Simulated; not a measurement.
**Cs2SiAs2: a Cs atom hops into a vacancy**

Aim: the barrier for Cs12 to jump 4.18 Å into the empty Cs site beside it, in a 2×1×1 supercell of Cs2SiAs2 with one Cs atom removed. The band relaxes its own ends first.

Program: an electronic-structure code. Level of theory: DFT PBEsol, plane waves, PAW, scalar-relativistic, no spin polarisation. These are calculated values, not measurements.

## (1) The starting structure

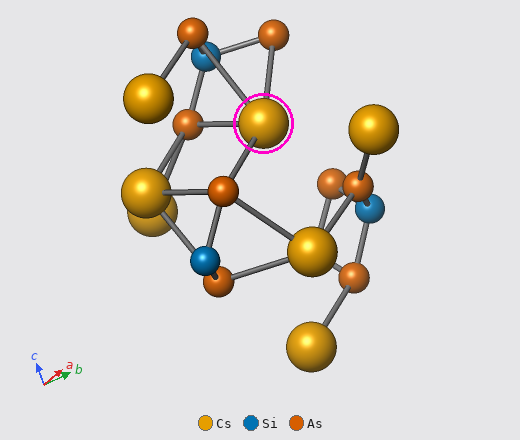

Start, viewed from a free direction; caesium amber, silicon blue, arsenic orange. Each atom of the cell is drawn once, at one copy chosen for all pictures, so bonds across the cell's faces may be missing. Ringed: Cs12.

The empty site lies at (5.18, -5.15, 6.48) Å, and Cs12 starts at (5.13, -2.56, 9.76) Å. All atoms were shaken by about 0.02 Å to break the symmetry.

Structure file:

```xyz
19
Lattice="0.0000 0.0000 13.0293 7.3188 -3.8413 3.2573 7.3188 3.8413 -3.2573" Properties=species:S:1:pos:R:3 pbc="T T T"
Cs    9.4609   -2.5563    6.5045
Cs    5.1294   -2.5766    3.2472
Cs    9.4979    2.5884    3.2306
Si    7.3194    0.0299    1.6157
Si    7.2924   -0.0049    4.8760
As    8.6719   -1.1757    3.2776
As    6.0136    1.1906    3.2442
As    8.6310    1.1911    0.0358
As    5.9833   -1.1733    6.5308
Cs    5.1618    2.5909    6.4845
Cs    9.5001   -2.5818   13.0332
Cs    5.1331   -2.5586    9.7594
Cs    9.4680    2.5637    9.7393
Si    7.3180   -0.0197    8.1386
Si    7.3240    0.0115   11.3691
As    8.6540   -1.1954    9.7349
As    5.9909    1.2048    9.7799
As    8.6625    1.1772    6.5132
As    5.9671   -1.1960   13.0703
```

## (2) Relaxing the ends and the band

crystal.atoms is the first end and neb.final_atoms the second, which differs in Cs12 alone.

The input, input.yaml:

```yaml
crystal:
  lattice:
    - [0.0, 8.5e-07, 13.029266]
    - [7.318815, -3.84129979, 3.25731675]
    - [7.318815, 3.84129979, -3.25731675]
  atoms:
    - { symbol: Cs, position: [0.33285573, 0.97907722, 0.31360522] }
    - { symbol: Cs, position: [0.08153767, 0.68580712, 0.01504978] }
    - { symbol: Cs, position: [0.41640473, 0.31195257, 0.98578767] }
    - { symbol: Si, position: [0.12595179, 0.49614825, 0.50393299] }
    - { symbol: Si, position: [0.37392131, 0.49882957, 0.49756445] }
    - { symbol: As, position: [0.17504099, 0.74548022, 0.43940265] }
    - { symbol: As, position: [0.32647738, 0.25585542, 0.56580286] }
    - { symbol: As, position: [0.08026924, 0.43460758, 0.74468384] }
    - { symbol: As, position: [0.42487928, 0.5614915, 0.25603783] }
    - { symbol: Cs, position: [0.66630942, 0.01539068, 0.68988277] }
    - { symbol: Cs, position: [0.83227481, 0.98508091, 0.31296] }
    - { symbol: Cs, position: [0.58251992, 0.68371386, 0.01764413] }
    - { symbol: Cs, position: [0.91435017, 0.31312054, 0.98053693] }
    - { symbol: Si, position: [0.6233604, 0.50250615, 0.49737931] }
    - { symbol: Si, position: [0.8733283, 0.49885911, 0.50185025] }
    - { symbol: As, position: [0.66935663, 0.74681135, 0.43561879] }
    - { symbol: As, position: [0.82901864, 0.25246448, 0.56610287] }
    - { symbol: As, position: [0.57650755, 0.43856467, 0.7450219] }
    - { symbol: As, position: [0.92530943, 0.56333048, 0.25197435] }
kpoints:
  mp_grid: { grid: [2, 2, 2] }
magnetization:
  spin_polarized: false
scf:
  occupations: { method: gaussian, width: 0.1 }
hamiltonian:
  pseudopotentials: { kind: paw }
  xc: pbesol
basis:
  ecutwfc: 420
neb:
  images: 3
  relax_end_points: true
  climbing: true
  f_tol: 0.1
  max_iterations: 40
  order_check: false
  final_atoms:
    - { symbol: Cs, position: [0.33285573, 0.97907722, 0.31360522] }
    - { symbol: Cs, position: [0.08153767, 0.68580712, 0.01504978] }
    - { symbol: Cs, position: [0.41640473, 0.31195257, 0.98578767] }
    - { symbol: Si, position: [0.12595179, 0.49614825, 0.50393299] }
    - { symbol: Si, position: [0.37392131, 0.49882957, 0.49756445] }
    - { symbol: As, position: [0.17504099, 0.74548022, 0.43940265] }
    - { symbol: As, position: [0.32647738, 0.25585542, 0.56580286] }
    - { symbol: As, position: [0.08026924, 0.43460758, 0.74468384] }
    - { symbol: As, position: [0.42487928, 0.5614915, 0.25603783] }
    - { symbol: Cs, position: [0.66630942, 0.01539068, 0.68988277] }
    - { symbol: Cs, position: [0.83227481, 0.98508091, 0.31296] }
    - { symbol: Cs, position: [0.16244147, 1.023659, -0.3160407] }
    - { symbol: Cs, position: [0.91435017, 0.31312054, 0.98053693] }
    - { symbol: Si, position: [0.6233604, 0.50250615, 0.49737931] }
    - { symbol: Si, position: [0.8733283, 0.49885911, 0.50185025] }
    - { symbol: As, position: [0.66935663, 0.74681135, 0.43561879] }
    - { symbol: As, position: [0.82901864, 0.25246448, 0.56610287] }
    - { symbol: As, position: [0.57650755, 0.43856467, 0.7450219] }
    - { symbol: As, position: [0.92530943, 0.56333048, 0.25197435] }
```

The run is started by

```
$ dft run input.yaml --threads 4 --pin off --max-ram 8192MiB --backend cpu --events-out ev --progress --plain --runs-dir out
```

The log of the run, cut to the lines that bear on the results:

```text
Warning: neb: disabling space-group detection — the band's intermediate images generally break the endpoint symmetry, so no spatial operation reduces the k-mesh or symmetrises the density, except that a semilocal band can use its path's symmetry ahead of convergence; time reversal is [...]
Warning: RAYON_NUM_THREADS=4 ignored (pool sized by the plan → 4); use --threads N
[...]
Pseudopotentials: kind: paw
Pseudopotential: Cs, paw, valence charge 9, recommended cutoff 420 eV (normal), Cs.paw
Pseudopotential: Si, paw, valence charge 4, recommended cutoff 420 eV (normal), Si.paw
Pseudopotential: As, paw, valence charge 15, recommended cutoff 420 eV (normal), As.paw
Functional definition: PBEsol
[...]
parallel-image band execution: 3 concurrent image workers
NEB image 0
Crystal: 19 atoms, lattice volume = 732.603 Å³
Basis set: ecut = 420 eV, 14321 PW (Γ), exchange–correlation on 180×120×120 points (8 copies of the dense FFT grid, shifted against one another)
Bands: 120, of which v1, the nominal top of the filled ones, is band 100 counted from 1 (99 counted from 0)
Symmetry: 1 space group operations
k-points: 8
[...]
SCF iter   1: F=—  HF=-80098.349725 eV  |F-HF|=—  |Δ(HF+E_count)|=         —  Δρ=2.67e-3  dr2=1.03e-1  ethr=1.77e-3  ⟨swp⟩=9.0  Hψ=4351  notcnv=0
[...]
NSCF: frozen V_eff on 8 k-points
NEB image 4
[...]
NSCF: frozen V_eff on 8 k-points
NEB end point (image 0): max|allowed force component| = 5.284e-1 eV/Å (the criterion of neb.relax_end_points is 2.000e-2)
NEB end point (image 4): max|allowed force component| = 5.763e-1 eV/Å (the criterion of neb.relax_end_points is 2.000e-2)
NEB image 0, for its relaxation
[...]
NEB image 0, for its relaxation
[...]
SCF iter   3: F=—  HF=-80098.501089 eV  |F-HF|=—  |Δ(HF+E_count)|=   2.85e-2  Δρ=3.78e-4  dr2=3.72e-3  ethr=5.46e-5  ⟨swp⟩=2.0  Hψ=1246  notcnv=0  defer=102
```

## (3) The log goes on

Output, continued, cut to the lines that bear on the results:

```text
SCF iter   4: F=—  HF=-80098.500498 eV  |F-HF|=—  |Δ(HF+E_count)|=   5.91e-4  Δρ=1.35e-4  dr2=3.92e-4  ethr=1.87e-6  ⟨swp⟩=2.0  Hψ=1253  notcnv=0  defer=102
[...]
NEB image 0, for its relaxation
[...]
NEB image 0, for its relaxation
[...]
NEB image 0, for its relaxation
[...]
NEB image 0
[...]
NSCF: frozen V_eff on 8 k-points
NEB end point (image 0): relaxed in 33 SCF iterations, 0.231668 eV lower, largest move of an atom 0.325 Å; not tested for a saddle point
NEB image 4, for its relaxation
[...]
NEB image 4, for its relaxation
[...]
NEB image 4, for its relaxation
[...]
NEB image 4, for its relaxation
[...]
NEB image 4, for its relaxation
[...]
SCF iter   3: F=—  HF=-80098.557432 eV  |F-HF|=—  |Δ(HF+E_count)|=   1.06e-3  Δρ=1.14e-4  dr2=3.76e-4  ethr=1.84e-6  ⟨swp⟩=2.0  Hψ=1637  notcnv=0  defer=104
```

## (4) More of the same log

Output, continued, cut to the lines that bear on the results:

```text
SCF iter   4: F=—  HF=-80098.557353 eV  |F-HF|=—  |Δ(HF+E_count)|=   7.86e-5  Δρ=3.93e-5  dr2=2.61e-5  ethr=1.89e-7  ⟨swp⟩=2.0  Hψ=1243  notcnv=0  defer=104
[...]
NEB image 4
[...]
NSCF: frozen V_eff on 8 k-points
NEB end point (image 4): relaxed in 34 SCF iterations, 0.232034 eV lower, largest move of an atom 0.333 Å; not tested for a saddle point
NEB image 1
[...]
NEB image 2
[...]
NEB image 3
[...]
SCF iter   9: F=-80098.390325 eV  HF=-80098.390325 eV  |F-HF|=1.24e-8  |Δ(HF+E_count)|=   1.27e-8  Δρ=1.14e-6  dr2=2.16e-8  ethr=5.03e-11  ⟨swp⟩=4.0  Hψ=2778  notcnv=0
[...]
NEB iter   1: max|band force component| = 4.313e-1 eV/Å  barrier→ = 0.3431 eV  barrier← = 0.3431 eV  CI = image 2  Δτ_max = 0.0966 Å  (47 SCF iters)
[...]
NEB iter   4: max|band force component| = 1.795e-1 eV/Å  barrier→ = 0.2246 eV  barrier← = 0.2246 eV  CI = image 2  Δτ_max = 0.0596 Å  (23 SCF iters)
[...]
    - { symbol: As, position: [0.4286220468634938, 0.545511996258555, 0.27273191602496927] }
    - { symbol: Cs, position: [0.6621723927295998, 0.016258492519373047, 0.7078905507382587] }
    - { symbol: Cs, position: [0.8473648624936665, 0.9697638576939791, 0.3420266209441172] }
    - { symbol: Cs, position: [0.3746951103344593, 0.8303356967354816, -0.16872086650344514] }
    - { symbol: Cs, position: [0.9020308717558616, 0.341299121441886, 0.9704863813434049] }
    - { symbol: Si, position: [0.6249727441349707, 0.5012187638962666, 0.4992677343318074] }
    - { symbol: Si, position: [0.8747392984023228, 0.4951367408483666, 0.49602079826221085] }
    - { symbol: As, position: [0.6684649616908931, 0.7486571492028379, 0.41679541973005996] }
    - { symbol: As, position: [0.8281552549857196, 0.25322066932253773, 0.5755838491141894] }
    - { symbol: As, position: [0.575354371604895, 0.44641163565089775, 0.7445369372461058] }
    - { symbol: As, position: [0.9213636758399321, 0.5746177322748213, 0.25415234918062357] }
```

It took 5 min on 4 threads of Arm Neoverse V2, shared host; peak memory 3.8 GiB.

## (5) What the band shows

Images 0 and 4 are the ends. Energies count from image 0; the path length is the program's own measure over all atoms.

```tsv
image	path (Å)	energy (eV)	Cs12 x y z (Å)	band force (eV/Å)
0	0.000	0.0000	5.27 -2.70 9.52	-
1	0.946	0.1215	5.11 -3.25 8.84	0.035
2*	1.892	0.2076	4.84 -3.84 8.14	0.034
3	2.840	0.1211	5.11 -4.43 7.44	0.033
4	3.788	0.0000	5.28 -4.98 6.75	-
```

The star marks the climbing image.

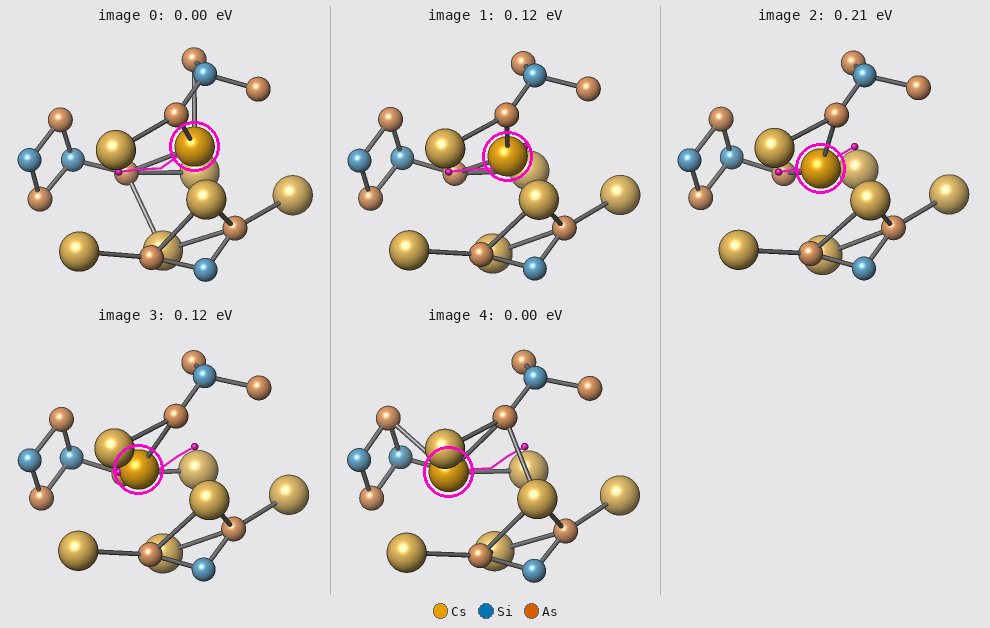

The images of the last band, seen from a free direction. Ringed: Cs12. The magenta line is the track of the ringed atom over the whole band, with dots at its ends. Each atom of the cell is drawn once, at one copy chosen for all pictures, so bonds across the cell's faces may be missing; the others are paled. Sticks join atoms closer than a bonding distance in each image.

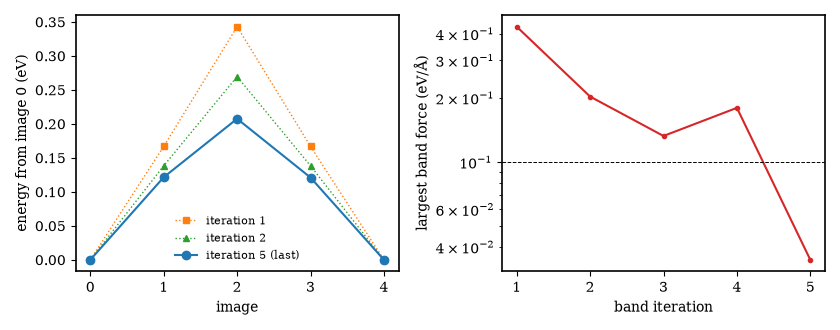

Left: energy of each image for early iterations and the last one (lines only join the points; early values far above the last band run off the scale). Right: the largest band force by iteration, with the threshold dashed.

The top of the band by iteration:

```tsv
iteration	highest image above image 0 (eV)	largest band force (eV/Å)
1	0.3431	0.431
2	0.2696	0.203
3	0.2221	0.132
4	0.2246	0.179
5	0.2076	0.035
```

The band as a trajectory file:

```xyz
19
Lattice="0.000 0.000 13.029 7.319 -3.841 3.257 7.319 3.841 -3.257" Properties=species:S:1:pos:R:3 pbc="T T T" image=0 dE=0.0000
Cs    9.467   -2.450    6.418
Cs    5.229   -2.715    3.523
Cs    9.448    2.473    3.228
Si    7.208    0.016    1.611
Si    7.302    0.054    4.869
As    8.542   -1.171    3.224
As    5.950    1.194    3.265
As    8.534    1.211    0.004
As    6.020   -1.086    6.522
Cs    5.213    2.572    6.509
Cs    9.531   -2.435   13.107
Cs    5.274   -2.698    9.520
Cs    9.511    2.510    9.792
Si    7.355    0.045    8.145
Si    7.266    0.004   11.404
As    8.631   -1.169    9.786
As    6.022    1.190    9.754
As    8.657    1.228    6.497
As    6.017   -1.263   13.005
19
Lattice="0.000 0.000 13.029 7.319 -3.841 3.257 7.319 3.841 -3.257" Properties=species:S:1:pos:R:3 pbc="T T T" image=1 dE=0.1215
Cs    9.377   -2.544    6.452
Cs    5.277   -2.665    3.438
Cs    9.387    2.567    3.254
Si    7.286    0.022    1.614
Si    7.363    0.045    4.865
As    8.666   -1.130    3.235
As    5.968    1.115    3.267
As    8.537    1.249   -0.027
As    5.985   -1.033    6.457
Cs    5.265    2.632    6.442
Cs    9.580   -2.415   13.113
Cs    5.108   -3.249    8.835
Cs    9.563    2.431    9.744
Si    7.313    0.001    8.150
Si    7.242   -0.012   11.405
As    8.512   -1.285    9.787
As    6.028    1.201    9.751
As    8.685    1.180    6.531
As    6.048   -1.249   13.051
19
Lattice="0.000 0.000 13.029 7.319 -3.841 3.257 7.319 3.841 -3.257" Properties=species:S:1:pos:R:3 pbc="T T T" image=2 dE=0.2076
Cs    9.334   -2.606    6.491
Cs    5.300   -2.651    3.385
Cs    9.333    2.612    3.268
Si    7.323    0.014    1.610
Si    7.391    0.003    4.880
As    8.717   -1.140    3.234
As    5.989    1.053    3.287
As    8.531    1.281   -0.031
As    5.989   -1.048    6.473
Cs    5.300    2.657    6.375
Cs    9.601   -2.411   13.085
Cs    4.842   -3.838    8.136
Cs    9.601    2.417    9.703
Si    7.322   -0.007    8.149
Si    7.254    0.003   11.394
As    8.530   -1.275    9.791
As    6.066    1.238    9.740
As    8.716    1.145    6.525
As    6.066   -1.231   13.049
19
Lattice="0.000 0.000 13.029 7.319 -3.841 3.257 7.319 3.841 -3.257" Properties=species:S:1:pos:R:3 pbc="T T T" image=3 dE=0.1211
Cs    9.389   -2.562    6.506
Cs    5.266   -2.625    3.318
Cs    9.378    2.550    3.308
Si    7.315    0.005    1.610
Si    7.364   -0.039    4.894
As    8.687   -1.174    3.229
As    5.986    1.039    3.302
As    8.514    1.292   -0.028
As    5.970   -1.110    6.493
Cs    5.279    2.671    6.321
Cs    9.565   -2.425   13.045
Cs    5.108   -4.429    7.437
Cs    9.581    2.420    9.676
Si    7.287   -0.016    8.146
Si    7.243    0.019   11.383
As    8.536   -1.244    9.787
As    6.049    1.256    9.738
As    8.667    1.135    6.525
As    6.029   -1.194   13.038
19
Lattice="0.000 0.000 13.029 7.319 -3.841 3.257 7.319 3.841 -3.257" Properties=species:S:1:pos:R:3 pbc="T T T" image=4 dE=0.0000
Cs    9.443   -2.460    6.527
Cs    5.214   -2.563    3.249
Cs    9.474    2.460    3.340
Si    7.357   -0.036    1.614
Si    7.304   -0.043    4.890
As    8.656   -1.219    3.262
As    6.025    1.103    3.237
As    8.634    1.171   -0.030
As    5.946   -1.182    6.491
Cs    5.231    2.715    6.246
Cs    9.515   -2.508   13.002
Cs    5.280   -4.980    6.750
Cs    9.538    2.440    9.684
Si    7.212   -0.014    8.147
Si    7.270   -0.005   11.386
As    8.536   -1.213    9.754
As    6.023    1.263    9.783
As    8.545    1.178    6.537
As    6.024   -1.187   13.037
```

## (6) Summary of results

| quantity | value |
| --- | --- |
| relaxation of the ends | 0.232 eV lower, moves up to 0.33 Å; 0.232 eV lower, moves up to 0.33 Å |
| barrier forwards | 0.21 eV |
| barrier backwards | 0.21 eV |
| second end relative to first | 0.000 eV |
| highest image | 2 of 0 to 4, climbing |
| band iterations | 5 |

The top lies 0.21 eV above the first end, or 8 kT at room temperature, which at an assumed attempt frequency of 10^13 s⁻¹ means a rate near 10^10 s⁻¹. The ends differ by 1 meV at most. The input switches the test of curvatures off, so the top was not shown to be a first-order saddle. The top still moved by 17 meV in the last iteration, which bounds the digits to trust. In 19 atoms the vacancy feels its images, and neither cell size nor mesh was tested. The k-mesh is coarse.
